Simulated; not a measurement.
# CH₃Cl₂In: a spread of methods and bases

How do the results and run time of CH₃Cl₂In respond when the settings are drawn wide?

Program: an electronic-structure code, Gaussian basis. Level of theory: the settings change from run to run. These are calculated values, not measurements.

### Step 1. The relaxed structure

The structure was relaxed beforehand with PBE0-D4 in a triple-zeta def2 set. In takes a core potential in def2 sets; no spin-orbit term is included.

SMILES `Cl[CH](Cl)[InH2]`, 7 atoms, charge 0, spin multiplicity 1.

Atoms are counted from 1 here; the program's logs count them from 0.

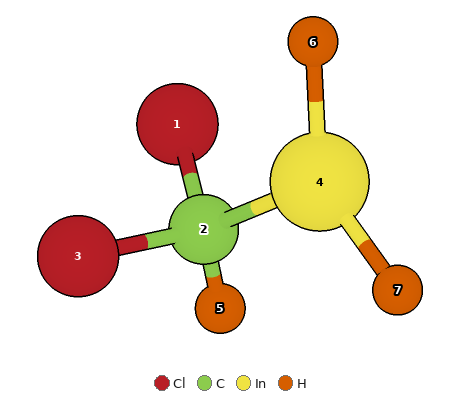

The geometry (chlorine red, carbon green, indium yellow, hydrogen orange); atoms are numbered from 1 in the order of the file.

### Step 2. wB97X-V/def2-SVPD

in.yaml

```yaml
crystal:
  periodic: [false, false, false]
  atoms:
    - {symbol: Cl, position_ang: [-0.817204, -1.640352, 1.429124]}
    - {symbol: C, position_ang: [0.174076, -0.903848, 0.166046]}
    - {symbol: Cl, position_ang: [1.831737, -0.529316, 0.775123]}
    - {symbol: In, position_ang: [-0.402316, 1.111679, -0.460994]}
    - {symbol: H, position_ang: [0.314121, -1.655091, -0.605704]}
    - {symbol: H, position_ang: [-1.046457, 2.090472, 0.785375]}
    - {symbol: H, position_ang: [-0.053957, 1.526446, -2.088970]}
basis:
  gaussian: {orbitals: def2-SVPD}
hamiltonian: {xc: {name: wB97X-V}}
output: {forces: true}
```

Run with:

```sh
$ dft run in.yaml --threads 2 --pin off --events-out ev --progress --plain --max-ram 4352MiB
```

What it wrote:

```text
Functional definition: wB97X-V
  name "wB97X-V"
  cite "Mardirossian & Head-Gordon, Phys. Chem. Chem. Phys. 16, 9904 (2014) doi:10.1039/C3CP54374A"
  cite "Becke, J. Chem. Phys. 107, 8554 (1997) doi:10.1063/1.475007"
  cite "Vydrov & Van Voorhis, J. Chem. Phys. 133, 244103 (2010) doi:10.1063/1.3521275"
  parameter omega = 0.3/bohr
  parameter cx = 0.167
  parameter cx1 = 0.603
  parameter cx2 = 1.194
  parameter css0 = 0.556
  parameter css1 = -0.257
  parameter cos0 = 1.219
  parameter cos1 = -1.850
  parameter b = 6.0
  parameter c = 0.01
  exchange = spin_sum(e_x_unif_sr(omega)*poly(b97_u_x, 1 - cx, cx1, cx2)) + cx*exact_x_sr(omega) + exact_x_lr(omega)
  correlation = spin_sum(e_c_pw_same_spin*poly(b97_u_same, css0, css1))
      + integral(e_c_pw_opposite_spin*poly(b97_u_opposite, cos0, cos1)) + vv10(b, c)
1356 factors; integrals over basis functions are off by at most 1.0e-3 eV
458 factors; integrals over basis functions are off by at most 2.6e-5 eV
mean field evaluation 1: about -31290.2865 eV, gradient 1.5e1 eV
mean field evaluation 2: about -31290.9722 eV, gradient 6.1e0 eV
mean field evaluation 4: about -31291.0695 eV, gradient 4.6e-1 eV
mean field evaluation 8: about -31291.1026 eV, gradient 1.8e-2 eV
mean field evaluation 16: about -31291.1026 eV, gradient 3.5e-5 eV
mean field -31291.10260269 eV, -1149.9268107776 hartree, gradient 3.5e-5 eV, S^2 0.000000; 0 other end points of the search recorded, 0 dependent functions left out
the calculation of the forces begins
reference -31291.10259996 eV, -1149.9268106773 hartree; 32, 32 occupied and 98, 98 virtual orbitals, 1356 factors
Total energy: -31291.10259996 eV, -1149.9268106773 hartree
Atom 0 at    -0.817204    -1.640352     1.429124 Å, force    -0.125074    -0.085900     0.187737 eV/Å
Atom 1 at     0.174076    -0.903848     0.166046 Å, force    -0.025866     0.235394     0.005643 eV/Å
Atom 2 at     1.831737    -0.529316     0.775123 Å, force     0.182042    -0.007558     0.098920 eV/Å
Atom 3 at    -0.402316     1.111679    -0.460994 Å, force    -0.066040     0.096185    -0.040391 eV/Å
Atom 4 at     0.314121    -1.655091    -0.605704 Å, force     0.041461    -0.240709    -0.256623 eV/Å
Atom 5 at    -1.046457     2.090472     0.785375 Å, force    -0.001744     0.003697    -0.007922 eV/Å
Atom 6 at    -0.053957     1.526446    -2.088970 Å, force    -0.004778    -0.001110     0.012635 eV/Å
Dipole moment:    -0.161107     0.173593    -0.381861 e Å
```

Wall time 13 s (2 threads of Arm Neoverse V1, shared host); peak memory 0.49 GiB.

Largest force 0.354 eV/Å, dipole 2.16 D.

### Step 3. wB97X-V/def2-TZVP

Options: the search for lower states set to off.

in.yaml: that of step 2 with these lines changed.

```diff
@@ -11,4 +11,5 @@
 basis:
-  gaussian: {orbitals: def2-SVPD}
+  gaussian: {orbitals: def2-TZVP}
 hamiltonian: {xc: {name: wB97X-V}}
+scf: {lower_state_search: off}
 output: {forces: true}
```

Launched as before.

What it wrote:

```text
Functional definition: wB97X-V
  name "wB97X-V"
  cite "Mardirossian & Head-Gordon, Phys. Chem. Chem. Phys. 16, 9904 (2014) doi:10.1039/C3CP54374A"
  cite "Becke, J. Chem. Phys. 107, 8554 (1997) doi:10.1063/1.475007"
  cite "Vydrov & Van Voorhis, J. Chem. Phys. 133, 244103 (2010) doi:10.1063/1.3521275"
  parameter omega = 0.3/bohr
  parameter cx = 0.167
  parameter cx1 = 0.603
  parameter cx2 = 1.194
  parameter css0 = 0.556
  parameter css1 = -0.257
  parameter cos0 = 1.219
  parameter cos1 = -1.850
  parameter b = 6.0
  parameter c = 0.01
  exchange = spin_sum(e_x_unif_sr(omega)*poly(b97_u_x, 1 - cx, cx1, cx2)) + cx*exact_x_sr(omega) + exact_x_lr(omega)
  correlation = spin_sum(e_c_pw_same_spin*poly(b97_u_same, css0, css1))
      + integral(e_c_pw_opposite_spin*poly(b97_u_opposite, cos0, cos1)) + vv10(b, c)
these checks for a lower state are left out or cut short: stability, starts, cluster_reference, orbital_swaps, neighbouring_geometries, increment
1290 factors; their error is unknown
269 factors; integrals over basis functions are off by at most 1.8e-5 eV
mean field evaluation 1: about -31299.6961 eV, gradient 1.8e1 eV
mean field evaluation 2: about -31300.4032 eV, gradient 1.1e1 eV
mean field evaluation 4: about -31300.6421 eV, gradient 1.3e0 eV
mean field evaluation 8: about -31300.7224 eV, gradient 5.4e-2 eV
mean field evaluation 16: about -31300.7224 eV, gradient 1.6e-4 eV
mean field -31300.72243102 eV, -1150.2803329485 hartree, gradient 6.4e-6 eV, S^2 0.000000; 0 other end points of the search recorded, 0 dependent functions left out
the calculation of the forces begins
reference -31300.72242841 eV, -1150.2803328525 hartree; 32, 32 occupied and 141, 141 virtual orbitals, 1290 factors
Total energy: -31300.72242841 eV, -1150.2803328525 hartree
Atom 0 at    -0.817204    -1.640352     1.429124 Å, force    -0.025153    -0.018571     0.071844 eV/Å
Atom 1 at     0.174076    -0.903848     0.166046 Å, force    -0.004839     0.115418    -0.119458 eV/Å
Atom 2 at     1.831737    -0.529316     0.775123 Å, force     0.019987    -0.011429     0.036389 eV/Å
Atom 3 at    -0.402316     1.111679    -0.460994 Å, force     0.008403    -0.022760     0.009351 eV/Å
Atom 4 at     0.314121    -1.655091    -0.605704 Å, force     0.000850    -0.014543    -0.016144 eV/Å
Atom 5 at    -1.046457     2.090472     0.785375 Å, force     0.021519    -0.035019    -0.057723 eV/Å
Atom 6 at    -0.053957     1.526446    -2.088970 Å, force    -0.020767    -0.013097     0.075742 eV/Å
Dipole moment:    -0.158410     0.158288    -0.373223 e Å
Checks for a lower state left out: stability, starts, cluster_reference, orbital_swaps, neighbouring_geometries, increment
```

Wall time 9.5 s (2 threads of Arm Neoverse V1, shared host); peak memory 0.51 GiB.

Largest force 0.166 eV/Å, dipole 2.09 D.

### Step 4. RPBE/def2-TZVPD

This run has density fitting with def2-universal-jkfit, D3(BJ) dispersion.

in.yaml: that of step 3 with these lines changed.

```diff
@@ -11,5 +11,3 @@
 basis:
-  gaussian: {orbitals: def2-TZVP}
-hamiltonian: {xc: {name: wB97X-V}}
-scf: {lower_state_search: off}
-output: {forces: true}
+  gaussian: {orbitals: def2-TZVPD, fitting: {mean_field: def2-universal-jkfit}}
+hamiltonian: {xc: {name: RPBE}, dispersion: d3bj}
```

Launched as before.

What it wrote:

```text
Functional definition: RPBE
  name "RPBE"
  cite "Hammer, Hansen & Nørskov, Phys. Rev. B 59, 7413 (1999) doi:10.1103/PhysRevB.59.7413"
  cite "Perdew, Burke & Ernzerhof, Phys. Rev. Lett. 77, 3865 (1996) doi:10.1103/PhysRevLett.77.3865"
  parameter kappa = 0.804
  parameter beta = 0.06672455060314922
  exchange = rpbe_x(kappa = kappa, mu = beta*pi^2/3)
  correlation = pbe_c(beta = beta)
603 factors; integrals over basis functions are off by at most 6.5e-1 eV
mean field evaluation 1: about -31298.4788 eV, gradient 5.1e1 eV
mean field evaluation 2: about -31278.8322 eV, gradient 9.4e1 eV
mean field evaluation 4: about -31304.6813 eV, gradient 5.3e0 eV
mean field evaluation 8: about -31304.7349 eV, gradient 1.6e-1 eV
mean field evaluation 16: about -31304.7350 eV, gradient 7.6e-5 eV
mean field -31304.73498426 eV, -1150.4277915600 hartree, gradient 7.6e-5 eV, S^2 0.000000; 0 other end points of the search recorded, 0 dependent functions left out
reference -31304.73506047 eV, -1150.4277943606 hartree; 32, 32 occupied and 180, 180 virtual orbitals, 603 factors
Total energy: -31305.97462786 eV, -1150.4733476221 hartree
```

It took 3.2 s on 2 threads of Arm Neoverse V1, shared host; peak memory 0.27 GiB.

### Step 5. wB97X/def2-SVPD

Set apart from the defaults: atoms shaken by 0.03 Å.

in.yaml

```yaml
crystal:
  periodic: [false, false, false]
  atoms:
    - {symbol: Cl, position_ang: [-0.855250, -1.645902, 1.431284]}
    - {symbol: C, position_ang: [0.164771, -0.969792, 0.193466]}
    - {symbol: Cl, position_ang: [1.870844, -0.615294, 0.817833]}
    - {symbol: In, position_ang: [-0.364822, 1.093567, -0.453163]}
    - {symbol: H, position_ang: [0.272420, -1.600918, -0.595963]}
    - {symbol: H, position_ang: [-1.097621, 2.080074, 0.826525]}
    - {symbol: H, position_ang: [-0.002964, 1.505855, -2.133371]}
basis:
  gaussian: {orbitals: def2-SVPD}
hamiltonian: {xc: {name: wB97X}}
output: {forces: true}
```

Launched as before.

What it wrote:

```text
Functional definition: wB97X
  name "wB97X"
  cite "Chai & Head-Gordon, J. Chem. Phys. 128, 084106 (2008) doi:10.1063/1.2834918"
  cite "Becke, J. Chem. Phys. 107, 8554 (1997) doi:10.1063/1.475007"
  parameter omega = 0.3/bohr
  parameter cx = 0.157706
  parameter cx1 = 0.726479
  parameter cx2 = 1.04760
  parameter cx3 = -5.70635
  parameter cx4 = 13.2794
  parameter css1 = -4.33879
  parameter css2 = 18.2308
  parameter css3 = -31.7430
  parameter css4 = 17.2901
  parameter cos1 = 2.37031
  parameter cos2 = -11.3995
  parameter cos3 = 6.58405
  parameter cos4 = -3.78132
  # The coefficients of nought are those of the uniform gas.
  exchange = spin_sum(e_x_unif_sr(omega)*poly(b97_u_x, 1 - cx, cx1, cx2, cx3, cx4)) + cx*exact_x_sr(omega)
      + exact_x_lr(omega)
  correlation = spin_sum(e_c_pw_same_spin*poly(b97_u_same, 1, css1, css2, css3, css4))
      + integral(e_c_pw_opposite_spin*poly(b97_u_opposite, 1, cos1, cos2, cos3, cos4))
1356 factors; integrals over basis functions are off by at most 9.7e-4 eV
458 factors; integrals over basis functions are off by at most 2.7e-5 eV
mean field evaluation 1: about -31295.2929 eV, gradient 1.5e1 eV
mean field evaluation 2: about -31296.0226 eV, gradient 6.4e0 eV
mean field evaluation 4: about -31296.1315 eV, gradient 5.2e-1 eV
mean field evaluation 8: about -31296.1481 eV, gradient 7.6e-2 eV
mean field evaluation 16: about -31296.1481 eV, gradient 5.2e-5 eV
mean field -31296.14812917 eV, -1150.1122304558 hartree, gradient 5.2e-5 eV, S^2 0.000000; 0 other end points of the search recorded, 0 dependent functions left out
the calculation of the forces begins
reference -31296.14808155 eV, -1150.1122287057 hartree; 32, 32 occupied and 98, 98 virtual orbitals, 1356 factors
Total energy: -31296.14808155 eV, -1150.1122287057 hartree
Atom 0 at    -0.855250    -1.645902     1.431284 Å, force    -0.144492    -0.334429     0.243414 eV/Å
Atom 1 at     0.164771    -0.969792     0.193466 Å, force     0.248056     3.317952     2.191676 eV/Å
Atom 2 at     1.870844    -0.615294     0.817833 Å, force    -0.593624    -0.274845    -0.220590 eV/Å
Atom 3 at    -0.364822     1.093567    -0.453163 Å, force    -0.206186     0.215739     0.090259 eV/Å
Atom 4 at     0.272420    -1.600918    -0.595963 Å, force     0.464994    -2.489286    -2.359880 eV/Å
Atom 5 at    -1.097621     2.080074     0.826525 Å, force     0.325240    -0.333093    -0.527160 eV/Å
Atom 6 at    -0.002964     1.505855    -2.133371 Å, force    -0.093988    -0.102038     0.582281 eV/Å
Dipole moment:    -0.178472     0.164225    -0.380887 e Å
```

Run time: 10 s. Hardware: 2 threads of Arm Neoverse V1, shared host; peak memory 0.48 GiB.

Largest force 3.984 eV/Å, dipole 2.17 D.

### Step 6. wB97X-V/def2-SVPD

This run has atoms shaken by 0.03 Å.

in.yaml

```yaml
crystal:
  periodic: [false, false, false]
  atoms:
    - {symbol: Cl, position_ang: [-0.800216, -1.626304, 1.383628]}
    - {symbol: C, position_ang: [0.145804, -0.905097, 0.193040]}
    - {symbol: Cl, position_ang: [1.842415, -0.534794, 0.781123]}
    - {symbol: In, position_ang: [-0.410968, 1.109793, -0.462296]}
    - {symbol: H, position_ang: [0.276549, -1.645173, -0.564153]}
    - {symbol: H, position_ang: [-0.995603, 2.117015, 0.796838]}
    - {symbol: H, position_ang: [-0.074931, 1.502774, -2.075674]}
basis:
  gaussian: {orbitals: def2-SVPD}
hamiltonian: {xc: {name: wB97X-V}}
output: {forces: true}
```

The command is unchanged.

What it wrote:

```text
Functional definition: wB97X-V
  name "wB97X-V"
  cite "Mardirossian & Head-Gordon, Phys. Chem. Chem. Phys. 16, 9904 (2014) doi:10.1039/C3CP54374A"
  cite "Becke, J. Chem. Phys. 107, 8554 (1997) doi:10.1063/1.475007"
  cite "Vydrov & Van Voorhis, J. Chem. Phys. 133, 244103 (2010) doi:10.1063/1.3521275"
  parameter omega = 0.3/bohr
  parameter cx = 0.167
  parameter cx1 = 0.603
  parameter cx2 = 1.194
  parameter css0 = 0.556
  parameter css1 = -0.257
  parameter cos0 = 1.219
  parameter cos1 = -1.850
  parameter b = 6.0
  parameter c = 0.01
  exchange = spin_sum(e_x_unif_sr(omega)*poly(b97_u_x, 1 - cx, cx1, cx2)) + cx*exact_x_sr(omega) + exact_x_lr(omega)
  correlation = spin_sum(e_c_pw_same_spin*poly(b97_u_same, css0, css1))
      + integral(e_c_pw_opposite_spin*poly(b97_u_opposite, cos0, cos1)) + vv10(b, c)
1356 factors; integrals over basis functions are off by at most 9.7e-4 eV
458 factors; integrals over basis functions are off by at most 2.7e-5 eV
mean field evaluation 1: about -31290.1445 eV, gradient 1.5e1 eV
mean field evaluation 2: about -31290.8425 eV, gradient 6.2e0 eV
mean field evaluation 4: about -31290.9424 eV, gradient 5.7e-1 eV
mean field evaluation 8: about -31290.9763 eV, gradient 6.8e-2 eV
mean field evaluation 16: about -31290.9763 eV, gradient 4.6e-5 eV
mean field -31290.97631898 eV, -1149.9221699369 hartree, gradient 4.6e-5 eV, S^2 0.000000; 0 other end points of the search recorded, 0 dependent functions left out
the calculation of the forces begins
reference -31290.97631627 eV, -1149.9221698372 hartree; 32, 32 occupied and 98, 98 virtual orbitals, 1356 factors
Total energy: -31290.97631627 eV, -1149.9221698372 hartree
Atom 0 at    -0.800216    -1.626304     1.383628 Å, force    -1.327777    -0.901920     1.869881 eV/Å
Atom 1 at     0.145804    -0.905097     0.193040 Å, force     1.066740     1.400601    -0.867206 eV/Å
Atom 2 at     1.842415    -0.534794     0.781123 Å, force    -0.086111    -0.029578    -0.009852 eV/Å
Atom 3 at    -0.410968     1.109793    -0.462296 Å, force     0.022290     0.077578     0.273808 eV/Å
Atom 4 at     0.276549    -1.645173    -0.564153 Å, force     0.328211    -0.578574    -0.957319 eV/Å
Atom 5 at    -0.995603     2.117015     0.796838 Å, force    -0.023075    -0.030752    -0.045309 eV/Å
Atom 6 at    -0.074931     1.502774    -2.075674 Å, force     0.019723     0.062646    -0.264003 eV/Å
Dipole moment:    -0.228128     0.141696    -0.370497 e Å
```

It took 14 s on 2 threads of Arm Neoverse V1, shared host; peak memory 0.49 GiB.

Largest force 2.464 eV/Å, dipole 2.20 D.

### Step 7. CAM-B3LYP/def2-TZVPP

Set apart from the defaults: atoms shaken by 0.03 Å, a grid of angular degree 47.

in.yaml

```yaml
crystal:
  periodic: [false, false, false]
  atoms:
    - {symbol: Cl, position_ang: [-0.796877, -1.643542, 1.421583]}
    - {symbol: C, position_ang: [0.208953, -0.902933, 0.184046]}
    - {symbol: Cl, position_ang: [1.843357, -0.559780, 0.791839]}
    - {symbol: In, position_ang: [-0.404978, 1.128460, -0.451385]}
    - {symbol: H, position_ang: [0.356190, -1.639228, -0.659040]}
    - {symbol: H, position_ang: [-1.043746, 2.145709, 0.794229]}
    - {symbol: H, position_ang: [-0.067137, 1.507813, -2.121674]}
basis:
  gaussian: {orbitals: def2-TZVPP, final_grid: {core_spheres: 20, valence_spheres: 16, degree: 47}}
hamiltonian: {xc: {name: CAM-B3LYP}}
```

The command is unchanged.

What it wrote:

```text
Functional definition: CAM-B3LYP
  name "CAM-B3LYP"
  cite "Yanai, Tew & Handy, Chem. Phys. Lett. 393, 51 (2004) doi:10.1016/j.cplett.2004.06.011"
  cite "Iikura, Tsuneda, Yanai & Hirao, J. Chem. Phys. 115, 3540 (2001) doi:10.1063/1.1383587"
  cite "Becke, Phys. Rev. A 38, 3098 (1988) doi:10.1103/PhysRevA.38.3098"
  cite "Lee, Yang & Parr, Phys. Rev. B 37, 785 (1988) doi:10.1103/PhysRevB.37.785"
  cite "Vosko, Wilk & Nusair, Can. J. Phys. 58, 1200 (1980) doi:10.1139/p80-159"
  parameter alpha = 0.19
  parameter beta = 0.46
  parameter omega = 0.33/bohr
  parameter ac = 0.81
  # Exact exchange under (alpha + beta erf(omega r))/r, Becke's under what is left of 1/r.
  exchange = (1 - alpha - beta)*b88_x + beta*b88_x_sr(omega) + alpha*exact_x + beta*exact_x_lr(omega)
  correlation = (1 - ac)*vwn5_c + ac*lyp_c
1448 factors; their error is unknown
310 factors; integrals over basis functions are off by at most 9.4e-6 eV
mean field evaluation 1: about -31303.1901 eV, gradient 2.4e1 eV
mean field evaluation 2: about -31303.2138 eV, gradient 2.5e1 eV
mean field evaluation 4: about -31304.6134 eV, gradient 1.2e0 eV
mean field evaluation 8: about -31304.6886 eV, gradient 4.8e-2 eV
mean field evaluation 16: about -31304.6886 eV, gradient 4.0e-5 eV
mean field -31304.68858323 eV, -1150.4260863537 hartree, gradient 4.0e-5 eV, S^2 0.000000; 0 other end points of the search recorded, 0 dependent functions left out
reference -31304.68872662 eV, -1150.4260916233 hartree; 32, 32 occupied and 175, 175 virtual orbitals, 1448 factors
Total energy: -31304.68872662 eV, -1150.4260916233 hartree
```

Wall time 7 s (2 threads of Arm Neoverse V1, shared host); peak memory 0.51 GiB.

### Step 8. r2SCANh/def2-TZVP

Set apart from the defaults: high accuracy.

in.yaml

```yaml
crystal:
  periodic: [false, false, false]
  atoms:
    - {symbol: Cl, position_ang: [-0.817204, -1.640352, 1.429124]}
    - {symbol: C, position_ang: [0.174076, -0.903848, 0.166046]}
    - {symbol: Cl, position_ang: [1.831737, -0.529316, 0.775123]}
    - {symbol: In, position_ang: [-0.402316, 1.111679, -0.460994]}
    - {symbol: H, position_ang: [0.314121, -1.655091, -0.605704]}
    - {symbol: H, position_ang: [-1.046457, 2.090472, 0.785375]}
    - {symbol: H, position_ang: [-0.053957, 1.526446, -2.088970]}
basis:
  gaussian: {orbitals: def2-TZVP}
hamiltonian: {xc: {name: r2SCANh}}
accuracy: high
output: {forces: true}
```

The command is unchanged.

What it wrote:

```text
Functional definition: r2SCANh
  name "r2SCANh"
  cite "Bursch, Neugebauer, Ehlert & Grimme, J. Chem. Phys. 156, 134105 (2022) doi:10.1063/5.0086040"
  cite "Furness, Kaplan, Ning, Perdew & Sun, J. Phys. Chem. Lett. 11, 8208 (2020) doi:10.1021/acs.jpclett.0c02405"
  cite "Furness, Kaplan, Ning, Perdew & Sun, J. Phys. Chem. Lett. 11, 9248 (2020) doi:10.1021/acs.jpclett.0c03077"
  parent r2scan
  parameter a = 0.1
  parameter k0 = 0.174
  parameter k1 = 0.065
  parameter a1 = 4.9479
  exchange = (1 - a)*r2scan_x(k0 = k0, k1 = k1, a1 = a1) + a*exact_x
  correlation = r2scan_c
3181 factors; integrals over basis functions are off by at most 4.5e-9 eV
mean field evaluation 1: about -31300.9036 eV, gradient 3.8e1 eV
mean field evaluation 2: about -31294.6033 eV, gradient 6.1e1 eV
mean field evaluation 4: about -31304.2978 eV, gradient 2.3e0 eV
mean field evaluation 8: about -31304.3628 eV, gradient 1.8e-1 eV
mean field evaluation 16: about -31304.3629 eV, gradient 7.6e-5 eV
mean field -31304.36285087 eV, -1150.4141159102 hartree, gradient 2.8e-8 eV, S^2 0.000000; 0 other end points of the search recorded, 0 dependent functions left out
the calculation of the forces begins
reference -31304.36285209 eV, -1150.4141159550 hartree; 32, 32 occupied and 141, 141 virtual orbitals, 3181 factors
Total energy: -31304.36285209 eV, -1150.4141159550 hartree
Atom 0 at    -0.817204    -1.640352     1.429124 Å, force    -0.085280    -0.061459     0.099555 eV/Å
Atom 1 at     0.174076    -0.903848     0.166046 Å, force    -0.094984    -0.009978    -0.210385 eV/Å
Atom 2 at     1.831737    -0.529316     0.775123 Å, force     0.147181     0.065555     0.039876 eV/Å
Atom 3 at    -0.402316     1.111679    -0.460994 Å, force     0.010131     0.043695     0.007522 eV/Å
Atom 4 at     0.314121    -1.655091    -0.605704 Å, force     0.003424     0.018798     0.047618 eV/Å
Atom 5 at    -1.046457     2.090472     0.785375 Å, force     0.026406    -0.038475    -0.038949 eV/Å
Atom 6 at    -0.053957     1.526446    -2.088970 Å, force    -0.006878    -0.018136     0.054762 eV/Å
Dipole moment:    -0.148967     0.146061    -0.362447 e Å
```

Wall time 32 s (2 threads of Arm Neoverse V1, shared host); peak memory 0.98 GiB.

Largest force 0.231 eV/Å, dipole 2.01 D.

### Step 9. The runs in one table

```
               level  charge  multiplicity  geometry  functions  energy (eV)   time
   wB97X-V/def2-SVPD       0             1   relaxed        130   -31291.103   13 s
   wB97X-V/def2-TZVP       0             1   relaxed        173   -31300.722  9.5 s
     RPBE/def2-TZVPD       0             1   relaxed        212   -31305.975  3.2 s
     wB97X/def2-SVPD       0             1    shaken        130   -31296.148   10 s
   wB97X-V/def2-SVPD       0             1    shaken        130   -31290.976   14 s
CAM-B3LYP/def2-TZVPP       0             1    shaken        207   -31304.689    7 s
   r2SCANh/def2-TZVP       0             1   relaxed        173   -31304.363   32 s
```

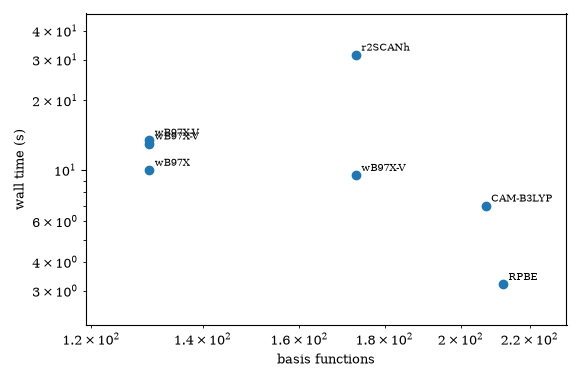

Wall time against the number of basis functions (shared host).

### Step 10. Outcome

| quantity | value |
| --- | --- |
| runs | 7 |
| quickest | RPBE/def2-TZVPD, 3.2 s |
| slowest | r2SCANh/def2-TZVP, 32 s |
| spread of total energies, same state and geometry | 14.9 eV |
| dipole, same state and geometry | 2.01 to 2.16 D |

r2SCANh/def2-TZVP took 10 times as long as RPBE/def2-TZVPD. The jobs differ in tasks and options as well as level. The totals spread over 15 eV; they can't be compared across methods or bases. At the PBE0-D4/def2-TZVP geometry and in the same state, runs without warnings or point charges leave forces up to 0.35 eV/Å (wB97X-V/def2-SVPD), against 4.0 eV/Å where the atoms were moved. At that geometry and state the dipole changes by 7 % between the lowest and highest value.
